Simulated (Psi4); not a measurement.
# C3H5Cl (SMILES C/C=C/Cl): M06-2X/cc-pVDZ

Aim: the vertical singlet–triplet gap of C3H5Cl at M06-2X/cc-pVDZ, from 2 runs. 

The results are computed with Psi4 1.11.

4 further runs of the same task are left out: 3 that didn't finish, 1 set aside as unsound or not needed.

**Measured values to compare with.**

NIST CCCBDB quotes, for the gas: dipole moment 1.97 D.

How close the calculation comes is told below.

**1. The system as given**

C3H5Cl has 9 atoms, charge 0, and is taken as a singlet. As SMILES, `C/C=C/Cl`. The shape is that of a PBE0-D4/def2-TZVP optimisation.

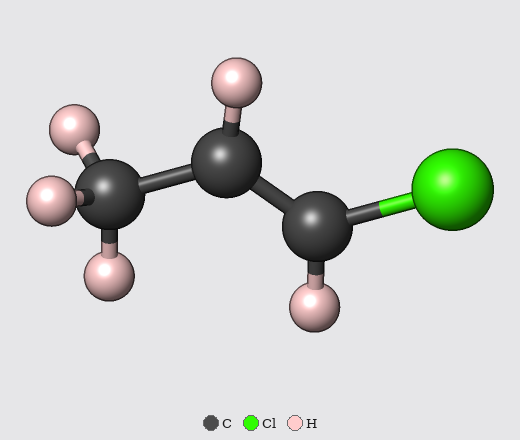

The structure, seen from a chosen angle (carbon dark grey, chlorine green, hydrogen pink).

**2. Energy and forces at M06-2X/cc-pVDZ**

Input file c3h5cl.dat:

```
memory 2200 mb

molecule {
  0 1
  C      0.174030     1.081720    -0.481760
  C      0.079560    -0.394680    -0.311190
  C     -0.271700    -0.974230     0.824660
  Cl    -0.380880    -2.682470     1.023190
  H     -0.499480     1.426620    -1.272190
  H     -0.080490     1.611010     0.438130
  H      1.185800     1.376040    -0.776810
  H      0.312930    -1.019920    -1.168380
  H     -0.519780    -0.424080     1.724330
  symmetry c1
}

set puream true
set e_convergence 1e-09
set d_convergence 1e-08
set scf_type pk
set dft_radial_points 99
set dft_spherical_points 590

result, w = gradient('m06-2x/cc-pVDZ', return_wfn=True)
oeprop(w, 'LOWDIN_CHARGES', 'MULLIKEN_CHARGES', 'WIBERG_LOWDIN_INDICES')
```

The run is started by

```sh
psi4 -i c3h5cl.dat -o c3h5cl.out -n 1
```

c3h5cl.out:

```text
[...]
  Running in c1 symmetry.
[...]
  Nuclear repulsion =  142.331544706865827
[...]
  Multiplicity = 1
[...]
  Nalpha       = 20
  Nbeta        = 20
[...]
    Number of basis functions: 85
[...]
   @RKS iter   1:  -577.25365199449482   -1.91710e-01   6.68436e-03 ADIIS/DIIS
[...]
   @RKS iter  12:  -577.43680103716667   -1.25056e-12   2.11255e-09 DIIS
[...]
    Orbital Energies [Eh]
    ---------------------
    Doubly Occupied:
       1A   -102.657911     2A    -10.599510     3A    -10.562798
       4A    -10.555875     5A     -9.803617     6A     -7.525060
       7A     -7.518249     8A     -7.518004     9A     -0.971216
      10A     -0.880753    11A     -0.766563    12A     -0.647722
      13A     -0.537022    14A     -0.520613    15A     -0.490614
      16A     -0.446675    17A     -0.427667    18A     -0.421588
      19A     -0.367333    20A     -0.301106
[...]
  @RKS Final Energy:  -577.43680103716667
   => Energetics <=
    Nuclear Repulsion Energy =            142.3315447068658273
    One-Electron Energy =               -1074.5183911861165598
    Two-Electron Energy =                 376.8413553220273684
    DFT Exchange-Correlation Energy =     -22.0913098799433527
    Empirical Dispersion Energy =           0.0000000000000000
    VV10 Nonlocal Energy =                  0.0000000000000000
    Total Energy =                       -577.4368010371667879
[...]
 Multipole Moments:
 ------------------------------------------------------------------------------------
     Multipole            Electronic (a.u.)      Nuclear  (a.u.)        Total (a.u.)
 ------------------------------------------------------------------------------------
 L = 1.  Multiply by 2.5417464519 to convert [e a0] to [Debye]
 Dipole X            :         -1.2917722            1.3744873            0.0827151
 Dipole Y            :         -9.1906363            9.9170871            0.7264508
 Dipole Z            :          3.4599173           -3.6673207           -0.2074034
 Magnitude           :                                                    0.7599926
[...]
  -Total Gradient:
     Atom            X                  Y                   Z
    ------   -----------------  -----------------  -----------------
       1       -0.000156251646    -0.001425414441     0.000428805213
       2       -0.001113517193    -0.001565613122     0.003582258659
       3        0.000759460938    -0.001781593197    -0.002782189537
       4        0.000448283856     0.008752341143    -0.000613784783
       5        0.002787567411    -0.001165590924     0.003147715492
       6        0.001180798971    -0.002108446839    -0.004233282766
       7       -0.004104517782    -0.000952966172     0.001118562088
       8       -0.001042286546     0.003380066860     0.003891838422
       9        0.001240854656    -0.003156308348    -0.004543778800
[...]
  Mulliken Charges: (a.u.)
   Center  Symbol    Alpha    Beta     Spin     Total
       1     C     3.01296  3.01296  0.00000 -0.02592
       2     C     3.01970  3.01970  0.00000 -0.03940
       3     C     3.05152  3.05152  0.00000 -0.10303
       4    CL     8.53400  8.53400  0.00000 -0.06801
       5     H     0.46985  0.46985  0.00000  0.06031
       6     H     0.48033  0.48033  0.00000  0.03935
       7     H     0.46984  0.46984  0.00000  0.06031
       8     H     0.48880  0.48880  0.00000  0.02240
       9     H     0.47300  0.47300  0.00000  0.05399
   Total alpha = 20.00000, Total beta = 20.00000, Total charge = -0.00000
[...]
```

Run time: 84 s. Hardware: 1 thread of Intel Xeon Platinum 8259CL at 2.50GHz (Skylake/Cascade Lake), shared host; peak memory 1.4 GiB.

**3. The triplet at the same level**

Input file input.dat:

```
memory 2200 MB

molecule mol {
  0 3
  C
  C 1 r2
  C 2 r3 1 a3
  Cl 3 r4 2 a4 1 d4
  H 1 r5 2 a5 3 d5
  H 1 r6 5 a6 2 d6
  H 1 r7 6 a7 5 d7
  H 2 r8 3 a8 4 d8
  H 3 r9 2 a9 8 d9

  r2 = 1.48922
  r3 = 1.322655
  a3 = 123.34001
  r4 = 1.7232
  a4 = 123.37609
  d4 = -179.98205
  r5 = 1.094235
  a5 = 110.86547
  d5 = -120.75812
  r6 = 1.091387
  a6 = 108.20675
  d6 = -122.79293
  r7 = 1.094238
  a7 = 108.2074
  d7 = 115.40913
  r8 = 1.086352
  a8 = 118.84723
  d8 = 0.00673
  r9 = 1.083335
  a9 = 123.468
  d9 = 179.99872
  symmetry c1
}

set {
  reference uks
  puream true
  e_convergence 1e-09
  d_convergence 1e-08
  scf_type pk
  dft_radial_points 99
  dft_spherical_points 590
  maxiter 100
}

e_tot, wfn = gradient('m06-2x/cc-pVDZ', return_wfn=True)
oeprop(wfn, 'MAYER_INDICES', 'LOWDIN_CHARGES', 'QUADRUPOLE', title='M06-2X')
print_variables()
```

The run is started by

```sh
psi4 -i input.dat -o output.dat -n 1
```

output.dat (excerpt; [...] marks lines left out):

```text
[...]
  Running in c1 symmetry.
[...]
  Nuclear repulsion =  142.331554977188631
[...]
  Multiplicity = 3
[...]
  Nalpha       = 21
  Nbeta        = 19
[...]
    Number of basis functions: 85
[...]
   @UKS iter   1:  -576.96503638336833    9.69058e-02   8.17939e-03 ADIIS/DIIS
[...]
   @UKS iter  14:  -577.27178430769686   -2.16005e-12   7.46244e-09 DIIS
[...]
   @S^2 Observed:                2.009349668E+00
[...]
  @UKS Final Energy:  -577.27178430769686
   => Energetics <=
    Nuclear Repulsion Energy =            142.3315549771886310
    One-Electron Energy =               -1074.1679894003823392
    Two-Electron Energy =                 376.6558882591108954
    DFT Exchange-Correlation Energy =     -22.0912381436140777
    Empirical Dispersion Energy =           0.0000000000000000
    VV10 Nonlocal Energy =                  0.0000000000000000
    Total Energy =                       -577.2717843076969757
[...]
  -Total Gradient:
     Atom            X                  Y                   Z
    ------   -----------------  -----------------  -----------------
       1        0.000009232980     0.002969743448    -0.012454190000
       2        0.000003352793    -0.176899256937     0.102161416693
       3       -0.000010857748     0.180649159470    -0.110051178802
       4        0.000006715998    -0.005368227439     0.009524992106
       5       -0.005256309548    -0.003192513488     0.004531178219
       6        0.000000058225     0.004870350589     0.002395768108
       7        0.005255054245    -0.003191570902     0.004533157181
       8       -0.000005164637    -0.003563057666     0.000374956583
       9       -0.000002044571     0.003732860074    -0.000985910554
[...]
 Multipole Moments:
 ------------------------------------------------------------------------------------
[...]
```

It took 2.2 min on 1 thread of Intel Xeon Platinum 8259CL at 2.50GHz (Skylake/Cascade Lake), shared host; peak memory 1.3 GiB.

**4. Outcome**

Level: M06-2X/cc-pVDZ.

```
                                        quantity          value
                           singlet: total energy  -577.43680 Eh
                          singlet: dipole moment         1.93 D
                            singlet: HOMO energy       -8.19 eV
                            singlet: LUMO energy        1.29 eV
                          singlet: HOMO–LUMO gap        9.48 eV
               singlet: largest force on an atom     0.452 eV/Å
                           triplet: total energy  -577.27178 Eh
                          triplet: dipole moment         1.47 D
     triplet: HOMO energy (highest over α and β)       -3.93 eV
      triplet: LUMO energy (lowest over α and β)       -2.76 eV
                                   triplet: ⟨S²⟩          2.009
               triplet: largest force on an atom    10.877 eV/Å
vertical energy of the triplet above the singlet       4.490 eV
```

In words: At this shape the triplet lies 4.49 eV (433 kJ/mol) above the singlet. The largest force (singlet) is 0.45 eV/Å: the shape isn't a stationary point for this species at this level. At M06-2X/cc-pVDZ: Experiment gives 1.97 D for the dipole moment (NIST CCCBDB), so the computed value is 0.04 D (1.9 %) too low.
